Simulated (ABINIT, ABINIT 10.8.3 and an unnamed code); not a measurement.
## Excitons of NaHO (P4/nmm): kernels and approximations

Wanted: excitons and ε₂ of NaHO (P4/nmm), with cost.

Method: LDA and many-body steps on it, plane waves, in ABINIT 10.8.3 and the unnamed code.

**1. The structure**

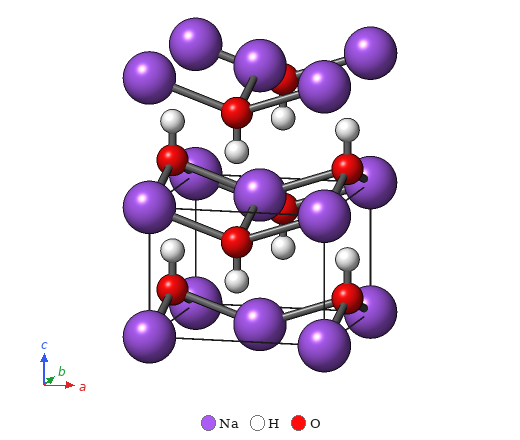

The starting structure, seen slightly off an axis (sodium purple, hydrogen white, oxygen red). 1×1×2 cells are drawn. Some periodic images of atoms are drawn too.

The cell and positions are those that the Materials Project relaxed with its own functionals (PBE, PBE+U or r2SCAN), kept fixed.

**2. Empty states on the mesh, 2×2×4 mesh, 50 bands**

This step: ABINIT 10.8.3; DFT, LDA, plane waves, norm-conserving pseudopotentials.

The sums over transitions need many empty states on a uniform mesh; this step solves for them.

Input file run.abi:

```
acell 3*1.0 Angstrom
rprim 
  4.410346716200 0.000000000000 0.000000000000
  0.000000000000 4.410346716200 0.000000000000
  0.000000000000 0.000000000000 3.215392708200
ntypat 3
znucl 11 1 8
natom 6
typat 1 1 2 2 3 3
xred 
  0.000000000000 0.000000000000 0.000000000000
  0.500000000000 0.500000000000 0.000000000000
  0.000000000000 0.500000000000 0.535675870000
  0.500000000000 0.000000000000 0.464324130000
  0.000000000000 0.500000000000 0.235235840000
  0.500000000000 0.000000000000 0.764764160000
pp_dirpath "pseudos"
pseudos "Na.upf, H.upf, O.upf"
ecut 38
ngkpt 2 2 4
nshiftk 1
shiftk 0 0 0
kptopt 1
chksymbreak 0
iscf -2
irdden 1
istwfk *1
nband 50
nbdbuf 4
tolwfr 1e-09
nstep 60
prtvol 0
indata_prefix "in"
outdata_prefix "out"
tmpdata_prefix "tmp"
```

Started as:

```
OMP_NUM_THREADS=1 mpirun -n 4 abinit run.abi > log
```

Numbers of over 12 decimals in the logs are rounded to 6 here.

Log:

```text
.Version 10.8.3 of ABINIT. v10.8.2 released Aug 2026.

 Symmetries : space group P4/n m m (#129); Bravais tP (primitive tetrag.)
[... echo of the input left out ...]
== DATASET  1 ==================================================================
-   mpi_nproc: 4, omp_nthreads: 1 (-1 if OMP is not activated)

--- !DatasetInfo
iteration_state: {dtset: 1, }
dimensions: {natom: 6, nkpt: 9, mband: 50, nsppol: 1, nspinor: 1, nspden: 1, mpw: 4789, }
cutoff_energies: {ecut:  38.0, pawecutdg:  -1.0, }
[...]
0.85376    0.88750    0.89262    0.93096    0.93096    0.95868    0.96629    0.96706
   0.96706    0.99305    1.10211    1.16696    1.16696    1.17562    1.22443    1.26807
   1.31114    1.31117
 prteigrs : prtvol=0 or 1, do not print more k-points.

== END DATASET(S) ==============================================================
================================================================================

 -outvars: echo values of variables after computation  --------
            nband          50
             nkpt           9
          spgroup         129
 [... the other variables as echoed above ...]

 Calculation completed.
```

Run time: 9.6 s. Hardware: 4 MPI ranks of Intel Xeon 6975P-C (Granite Rapids), shared host; peak memory 0.32 GiB.

This step gave:

* gap: 3.194 eV
* k of the valence top: 0.5, 0.5, 0
* k of the conduction bottom: 0, 0, 0
* least direct gap: 3.241 eV
* k points computed: 9
* lowest point of the top converged band, above the valence top: 32.34 eV

On this mesh the gap is 3.194 eV.

The density comes from a self-consistent run that is not shown.

**3. Screening, 2×2×4 mesh, 46 bands, screening to 98 eV**

The RPA dielectric matrix is built and inverted for each q.

This step: RPA screening on LDA, plane waves, norm-conserving pseudopotentials.

Changes to run.abi since step 2:

```diff
@@ -24,10 +24,11 @@
 chksymbreak 0
-iscf -2
-irdden 1
 istwfk *1
-nband 50
-nbdbuf 4
-tolwfr 1e-09
-nstep 60
-prtvol 0
+occopt 1
+irdwfk 1
+optdriver 3
+nband 46
+ecuteps 3.6
+inclvkb 2
+awtr 1
+symchi 1
 indata_prefix "in"
```

Log:

```text
.Version 10.8.3 of ABINIT. v10.8.2 released Aug 2026.

 Symmetries : space group P4/n m m (#129); Bravais tP (primitive tetrag.)
[... echo of the input left out ...]
== DATASET  1 ==================================================================
-   mpi_nproc: 4, omp_nthreads: 1 (-1 if OMP is not activated)

--- !DatasetInfo
iteration_state: {dtset: 1, }
dimensions: {natom: 6, nkpt: 9, mband: 46, nsppol: 1, nspinor: 1, nspden: 1, mpw: 4789, }
cutoff_energies: {ecut:  38.0, pawecutdg:  -1.0, }
[...]
--------------------------------------------------------------------------------
[... chi0 elements left out ...]
 For q-point:  0.000010 0.000020 0.000030
  dielectric constant =   2.3349
  dielectric constant without local fields =   2.5443

  Average fulfillment of the sum rule on Im[epsilon] for q-point    1 :     25.00  [%]
[... wings left out ...]
  q-point number  2        q = ( 0.500000, 0.000000, 0.000000) [r.l.u.]
--------------------------------------------------------------------------------
[... chi0 elements left out ...]
  Average fulfillment of the sum rule on Im[epsilon] for q-point    2 :     33.35  [%]

 [... 7 further q-points ...]
```

Wall time 9.6 s (4 MPI ranks); peak memory 0.85 GiB; 37 s of CPU time.

This step gave:

| Quantity | Value |
| --- | --- |
| ε∞ with local fields, on this mesh, along the program's q direction | 2.335 |
| the same without local fields | 2.544 |
| plasma frequency | 26.56 eV |
| plane waves in the screening matrix | 153 |

Local fields lower ε∞ by 8 %. On a Γ-centred mesh this coarse the value itself is usually too large, while a short band sum pulls it down.

**4. Self-energy, 2×2×4 mesh, 46 bands, screening to 98 eV**

The self-energy is evaluated for the states that the input lists, and the levels follow from it, in one-shot runs by the linearised quasiparticle equation.

This step: G0W0 on LDA, plane waves, norm-conserving pseudopotentials.

Changes to run.abi since step 3:

```diff
@@ -27,8 +27,17 @@
 irdwfk 1
-optdriver 3
+optdriver 4
 nband 46
+gwcalctyp 0
+ecutsigx 38
+symsigma 1
+nkptgw 2
+kptgw 
+  0.5000000000 0.5000000000 0.0000000000
+  0.0000000000 0.0000000000 0.0000000000
+bdgw 
+  15 18
+  15 18
 ecuteps 3.6
-inclvkb 2
-awtr 1
-symchi 1
+irdscr 1
+ppmodel 1
 indata_prefix "in"
```

Log:

```text
.Version 10.8.3 of ABINIT. v10.8.2 released Aug 2026.

 Symmetries : space group P4/n m m (#129); Bravais tP (primitive tetrag.)
[... echo of the input left out ...]
== DATASET  1 ==================================================================
-   mpi_nproc: 4, omp_nthreads: 1 (-1 if OMP is not activated)

--- !DatasetInfo
iteration_state: {dtset: 1, }
dimensions: {natom: 6, nkpt: 9, mband: 46, nsppol: 1, nspinor: 1, nspden: 1, mpw: 4789, }
cutoff_energies: {ecut:  38.0, pawecutdg:  -1.0, }
[...]
Band     E0 <VxcDFT>   SigX SigC(E0)      Z dSigC/dE  Sig(E)    E-E0       E
[...]
17   2.587 -10.080  -5.449  -2.491   0.870  -0.149  -8.218   1.862   4.449
       18   6.670 -10.454  -4.999  -2.765   0.862  -0.159  -8.135   2.320   8.989

== END DATASET(S) ==============================================================
================================================================================

 -outvars: echo values of variables after computation  --------
           etotal      0.0000000000E+00
            nband          46
             nkpt           9
          spgroup         129
 [... the other variables as echoed above ...]

 Calculation completed.
```

Elapsed: 3.2 s, on 4 MPI ranks; peak memory 0.62 GiB; 12 s of CPU time.

Numbers from this step:

```yaml
g0w0_gap_on_the_points_computed: 6.211 eV
starting_gap_on_the_mesh: 3.194 eV
k_of_the_valence_top: 0.5, 0.5, 0
k_of_the_conduction_bottom: 0, 0, 0
least_direct_g0w0_gap_on_the_computed_points: 6.285 eV
```

The gap on the mesh goes from 3.19 eV to 6.21 eV, a correction of +3.02 eV.

The gap opens by 3.017 eV; the next steps shift the empty bands rigidly by 3.017 eV.

**5. Excitons**

Optical absorption needs the electron-hole interaction, solved here in a basis of vertical transitions on the mesh.

This step: Bethe-Salpeter equation on LDA with a scissors shift, plane waves, norm-conserving pseudopotentials.

Changes to run.abi since step 4:

```diff
@@ -27,17 +27,17 @@
 irdwfk 1
-optdriver 4
-nband 46
-gwcalctyp 0
-ecutsigx 38
-symsigma 1
-nkptgw 2
-kptgw 
-  0.5000000000 0.5000000000 0.0000000000
-  0.0000000000 0.0000000000 0.0000000000
-bdgw 
-  15 18
-  15 18
+optdriver 99
+bs_calctype 1
+mbpt_sciss 3.017 eV
+bs_loband 11
+nband 18
+bs_exchange_term 1
+bs_coulomb_term 11
+bs_coupling 0
+bs_algorithm 1
+bs_freq_mesh 0 12 0.1 eV
+zcut 0.15 eV
 ecuteps 3.6
+ecutwfn 19
+inclvkb 2
 irdscr 1
-ppmodel 1
 indata_prefix "in"
```

Log:

```text
.Version 10.8.3 of ABINIT. v10.8.2 released Aug 2026.

 Symmetries : space group P4/n m m (#129); Bravais tP (primitive tetrag.)
[... echo of the input left out ...]
== DATASET  1 ==================================================================
-   mpi_nproc: 4, omp_nthreads: 1 (-1 if OMP is not activated)

--- !DatasetInfo
iteration_state: {dtset: 1, }
dimensions: {natom: 6, nkpt: 9, mband: 18, nsppol: 1, nspinor: 1, nspden: 1, mpw: 1696, }
cutoff_energies: {ecut:  19.0, pawecutdg:  -1.0, }
electrons: {nelect:   3.20000000E+01, charge:   0.00000000E+00, occopt:   1.00000000E+00, tsmear:   1.00000000E-02, }

 Exciton: Calculation of dielectric properties by solving the Bethe-Salpeter equation
 in frequency domain and reciprocal space on a transitions basis set.
 Based on a program developed by L. Reining, V. Olevano, F. Sottile,
 S. Albrecht, and G. Onida. Incorporated in ABINIT by M. Giantomassi.

.Using double precision arithmetic ; gwpc =  8

[... cell and pseudopotentials left out ...]
--------------------------------------------------------------------------------

 ==== K-mesh for the wavefunctions ====
 Number of points in the irreducible wedge :     9
[... list of points left out ...]
 Together with 16 symmetry operations and time-reversal symmetry
 yields    16 points in the full Brillouin Zone.

 ==== Q-mesh for the screening function ====
 Number of points in the irreducible wedge :     9
[... list of points left out ...]
 Together with 16 symmetry operations and time-reversal symmetry
 yields    16 points in the full Brillouin Zone.

 vcoul_init : cutoff-mode = AUXILIARY_FUNCTION
 q-points for optical limit:   1
     1)      0.000010    0.000020    0.000030
 setmesh: FFT mesh size selected  =    24x   24x   18
          total number of points  =        10368

 ==== Fundamental parameters for the solution of the Bethe-Salpeter equation: ====
 Algorithm: Direct diagonalization.
 Dimension of the v, W matrices,  npweps  = 153
 Cutoff for the wavefunctions,    npwwfn  = 1623
 Number of k-points in the IBZ,   nkibz   = 9
 Highest empty band included,     nband   = 18
 === Spin UP ===
 Number of resonant transitions          192
 Lowest occupied state                   11
 Highest occupied state                  16
 Lowest unoccupied state                 17
 Highest unoccupied state                18
 Minimum frequency [eV]           Emin    =   0.00
 Maximum frequency [eV]           Emax    =  12.00
 Frequency step [eV]              dE      =   0.10
 Lorentzian broadening [eV]       eta     =   0.15
 RPA L0 with KS energies and KS wavefunctions
 Scissors operator energy [eV] =          3.02
 Local fields effects (v term) included
 Excitonic effects (W term) included
 Full W_GG' included
 W is read from an external SCR file
 Resonant-only calculation (Hermitian case)

 Calculating epsilon_Macro(q-->0,w), along the following directions:
 q = (  1.326453  0.000000  0.000000) [r.l.u.]
 q = (  0.000000  1.326453  0.000000) [r.l.u.]
 q = (  0.000000  0.000000  0.967059) [r.l.u.]
 q = (  1.326453  0.000000  0.000000) [r.l.u.]
 q = (  0.000000  1.326453  0.000000) [r.l.u.]
 q = (  0.000000  0.000000  0.967059) [r.l.u.]
 Number of electrons calculated from density =   31.9246; Expected =   32.0000
 average of density, n =  0.075640
 r_s =    1.4669
 omega_plasma =   26.5296 [eV]

. Writing resonant excitonic Hamiltonian on file out_BSR; file size=   0.00 [Gb].
 Direct diagonalization of the resonant excitonic Hamiltonian, Matrix size= 192
. Using LAPACK sequential version.
 Excitonic eigenvalues in eV up to n=   32
   4.52803   4.52911   5.69264   5.69413   6.16921   6.17112   6.23809   6.23861
   7.01848   7.02324   7.08420   7.08629   7.22088   7.22961   7.34715   7.35276
   7.57211   7.69587   7.70451   7.77284   7.78742   7.79377   7.81753   7.82095
   7.84113   7.84960   8.21220   8.24627   8.25468   8.25613   8.26639   8.30919

 First excitonic eigenvalue=    4.53 [eV]
 Last  excitonic eigenvalue=   16.03 [eV]

 GW  direct gap       6.26  0.00 [eV]
 EXC direct gap       4.53  0.00 [eV]
 EXC binding energy   1.73  0.00 [eV]

 Excitonic eigenvalues up to the GW energy gap [eV]
  1 (  4.53  0.00)
  2 (  4.53  0.00)
  3 (  5.69  0.00)
  4 (  5.69  0.00)
  5 (  6.17  0.00)
  6 (  6.17  0.00)
  7 (  6.24  0.00)
  8 (  6.24  0.00)

 Macroscopic dielectric function:
 omega [eV] <KS_RPA_nlf>  <GW_RPA_nlf>  <BSE>
   0.0000   1.9281   0.0000   1.6081   0.0000   1.8538   0.0000
   0.1000   1.9285   0.0011   1.6082   0.0002   1.8540   0.0007
   0.2000   1.9296   0.0023   1.6084   0.0005   1.8548   0.0015
   0.3000   1.9315   0.0034   1.6088   0.0007   1.8560   0.0023
   0.4000   1.9342   0.0046   1.6094   0.0010   1.8578   0.0030
   0.5000   1.9377   0.0059   1.6101   0.0012   1.8600   0.0038
   0.6000   1.9420   0.0072   1.6110   0.0014   1.8628   0.0046
   0.7000   1.9472   0.0085   1.6120   0.0017   1.8661   0.0054
   0.8000   1.9533   0.0099   1.6132   0.0019   1.8700   0.0063
   0.9000   1.9603   0.0115   1.6146   0.0022   1.8745   0.0072

 Writing KS-RPA macroscopic dielectric function without local fields to file: out_RPA_NLF_MDF
 Writing GW-RPA macroscopic dielectric function without local fields to file: out_GW_NLF_MDF
 Writing EXC Macroscopic dielectric function to file: out_EXC_MDF

== END DATASET(S) ==============================================================
================================================================================

 -outvars: echo values of variables after computation  --------
           etotal      0.0000000000E+00
            nband          18
             nkpt           9
          spgroup         129
 [... the other variables as echoed above ...]

 Calculation completed.
```

Wall time 2.8 s (4 MPI ranks); peak memory 0.09 GiB.

Numbers from this step:

```yaml
direct_gap_of_the_transition_levels: 6.258 eV
transitions_in_the_window: 192
first_strong_exciton_over_a_fiftieth_of_the_strongest_listed: 4.528 eV
lowest_state: 4.528 eV
binding_of_the_lowest_state_below_the_direct_gap: 1.730 eV
coulomb_term_of_one_mesh_cell: 1.751 eV
```

The binding is 0.99 times the screened Coulomb term of one mesh cell (1.75 eV), so it is not shown settled.

The lowest state lies at 4.528 eV, 1.730 eV under the direct gap.

Lines within 3 meV are set at the lowest of them, and the highest group, which the list may cut short, is left out; lines within 3 meV are set at the lowest of them, and the highest group, which the list may cut short, is left out. Lines of the exciton spectrum (strongest = 100):

```
position (eV)  lines merged  oscillator strength, relative
        4.528             2                            100
        5.693             2                            0.0
        6.169             2                             38
        6.238             2                            0.2
        7.019             1                            0.0
        7.023             1                            0.0
        7.084             2                            1.7
        7.221             1                            7.6
        7.230             1                            7.0
```

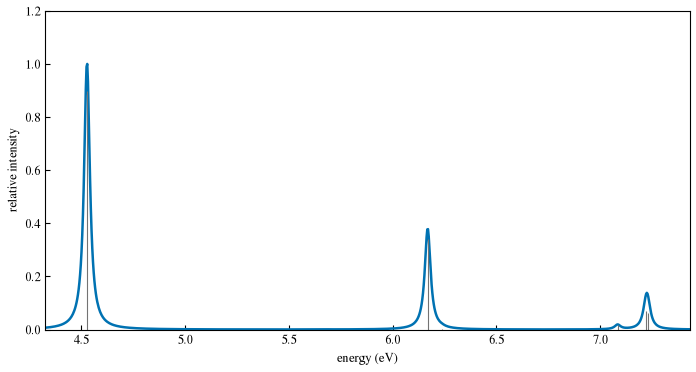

The exciton spectrum, broadened with Lorentzians of width 0.034 eV; bars mark the lines.

The ε₂ has structure finer than the step of the table below, so its rows give means over 1 eV, whole bins alone (the curve runs from 0 to 11.9 eV). Peaks (eV: height): BSE 4.5: 5.16, 6.2: 2.05, 7.6: 1.98, 9.6: 2.38; no electron-hole interaction 6.3: 2.36, 7.8: 2.43, 9.3: 1.25, 10.3: 2.13, 10.9: 2.52; Kohn-Sham, no shift 3.2: 2.36, 4.7: 2.37, 6.3: 1.24, 7.3: 2.14, 7.8: 2.53, 8.9: 2.58, 10.6: 0.880.

Mean over the three Cartesian directions of q; broadening 0.15 eV; transition window only. Limits: finite bands, cutoff and mesh; coarse k mesh; exciton not shown settled in the k mesh. The ε₂ by photon energy; means over each step:

```
photon energy (eV)      BSE  no electron-hole interaction  Kohn-Sham, no shift
                 1  0.00828                       0.00248               0.0137
                 2   0.0220                       0.00553               0.0536
                 3   0.0649                        0.0102                0.934
                 4     1.02                        0.0200                0.342
                 5     1.33                        0.0566                0.986
                 6    0.869                         0.927                0.811
                 7    0.748                         0.345                 1.15
                 8    0.946                         0.997                 1.69
                 9     1.54                         0.801                 1.62
                10     1.31                          1.14                0.352
                11    0.448                          1.71                0.520
```

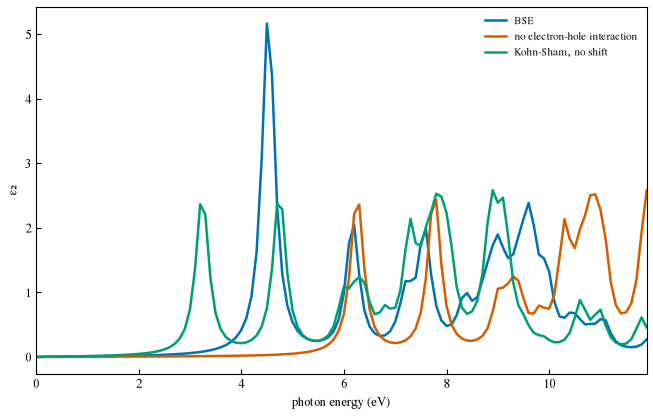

ε₂, plotted against photon energy.

**6. Triplet (no exchange term)**

Changes to run.abi since step 5:

```diff
@@ -30,5 +30,5 @@
 mbpt_sciss 3.017 eV
-bs_loband 11
+bs_loband 13
 nband 18
-bs_exchange_term 1
+bs_exchange_term 0
 bs_coulomb_term 11
@@ -36,3 +36,3 @@
 bs_algorithm 1
-bs_freq_mesh 0 12 0.1 eV
+bs_freq_mesh 0 10 0.1 eV
 zcut 0.15 eV
```

Log:

```text
.Version 10.8.3 of ABINIT. v10.8.2 released Aug 2026.

 Symmetries : space group P4/n m m (#129); Bravais tP (primitive tetrag.)
[... echo of the input left out ...]
== DATASET  1 ==================================================================
-   mpi_nproc: 4, omp_nthreads: 1 (-1 if OMP is not activated)

--- !DatasetInfo
iteration_state: {dtset: 1, }
dimensions: {natom: 6, nkpt: 9, mband: 18, nsppol: 1, nspinor: 1, nspden: 1, mpw: 1696, }
cutoff_energies: {ecut:  19.0, pawecutdg:  -1.0, }
electrons: {nelect:   3.20000000E+01, charge:   0.00000000E+00, occopt:   1.00000000E+00, tsmear:   1.00000000E-02, }

 Exciton: Calculation of dielectric properties by solving the Bethe-Salpeter equation
 in frequency domain and reciprocal space on a transitions basis set.
 Based on a program developed by L. Reining, V. Olevano, F. Sottile,
 S. Albrecht, and G. Onida. Incorporated in ABINIT by M. Giantomassi.

.Using double precision arithmetic ; gwpc =  8

[... cell and pseudopotentials left out ...]
--------------------------------------------------------------------------------

 ==== K-mesh for the wavefunctions ====
 Number of points in the irreducible wedge :     9
[... list of points left out ...]
 Together with 16 symmetry operations and time-reversal symmetry
 yields    16 points in the full Brillouin Zone.

 ==== Q-mesh for the screening function ====
 Number of points in the irreducible wedge :     9
[... list of points left out ...]
 Together with 16 symmetry operations and time-reversal symmetry
 yields    16 points in the full Brillouin Zone.

 vcoul_init : cutoff-mode = AUXILIARY_FUNCTION
 q-points for optical limit:   1
     1)      0.000010    0.000020    0.000030
 setmesh: FFT mesh size selected  =    24x   24x   18
[...]
average of density, n =  0.075640
 r_s =    1.4669
 omega_plasma =   26.5296 [eV]

. Writing resonant excitonic Hamiltonian on file out_BSR; file size=   0.00 [Gb].
 Direct diagonalization of the resonant excitonic Hamiltonian, Matrix size= 128
. Using LAPACK sequential version.
 Excitonic eigenvalues in eV up to n=   32
   4.44507   4.44639   5.46281   5.46656   6.11600   6.11851   6.22525   6.22592
   6.87309   6.87898   7.06041   7.06351   7.14021   7.14667   7.31382   7.31869
   7.66274   7.68136   7.74665   7.76679   7.77082   7.78008   7.80228   7.80426
   8.04803   8.06972   8.19765   8.21293   8.21935   8.23932   8.24756   8.27199

 First excitonic eigenvalue=    4.45 [eV]
 Last  excitonic eigenvalue=   11.56 [eV]

 GW  direct gap       6.26  0.00 [eV]
 EXC direct gap       4.45  0.00 [eV]
 EXC binding energy   1.81  0.00 [eV]

 Excitonic eigenvalues up to the GW energy gap [eV]
  1 (  4.45  0.00)
  2 (  4.45  0.00)
  3 (  5.46  0.00)
[...]
7 (  6.23  0.00)
  8 (  6.23  0.00)

 Macroscopic dielectric function:
 omega [eV] <KS_RPA_nlf>  <GW_RPA_nlf>  <BSE>
   0.0000   1.7205   0.0000   1.4519   0.0000   1.6687   0.0000
   0.1000   1.7209   0.0011   1.4519   0.0002   1.6689   0.0007
   0.2000   1.7219   0.0021   1.4521   0.0004   1.6697   0.0015
[...]
0.8000   1.7440   0.0093   1.4563   0.0017   1.6847   0.0062
   0.9000   1.7506   0.0107   1.4575   0.0019   1.6891   0.0071

 Writing KS-RPA macroscopic dielectric function without local fields to file: out_RPA_NLF_MDF
 Writing GW-RPA macroscopic dielectric function without local fields to file: out_GW_NLF_MDF
 Writing EXC Macroscopic dielectric function to file: out_EXC_MDF

== END DATASET(S) ==============================================================
================================================================================

 -outvars: echo values of variables after computation  --------
           etotal      0.0000000000E+00
            nband          18
             nkpt           9
          spgroup         129
 [... the other variables as echoed above ...]

 Calculation completed.
```

Run time: 2.4 s. Hardware: 4 MPI ranks; peak memory 0.09 GiB.

The lowest triplet lies at 4.445 eV; without spin-orbit coupling triplets are dark, so no spectrum is read.

(Part 1 of 3 ends here.)

[Paths, hosts, dates, memory and timing lines, banners, echoed tables and standing remarks are left out of the program output.]

[Logs are printed without paths, hosts, clocks, repeated set-up lines and the standing remarks that a program may print on its own settings, such as how far it seeks lower states.]

[Runs of the session that timed out or met a known fault of the program may be left out.]

[Hosts, paths, dates, database ids (printed as entryN), source tags and the programs' standing remarks are cut or masked in the printed files.]

[G0W0 gaps are taken among the corrected bands and points alone; a level outside them can change the order at an edge.]

[Where the unnamed code stands beside ABINIT at settings called matched, ABINIT's density can come from a denser mesh and the files from another edition; pairs whose starting gaps differed by over 0.03 eV were left out, so agreement reads better than it is.]
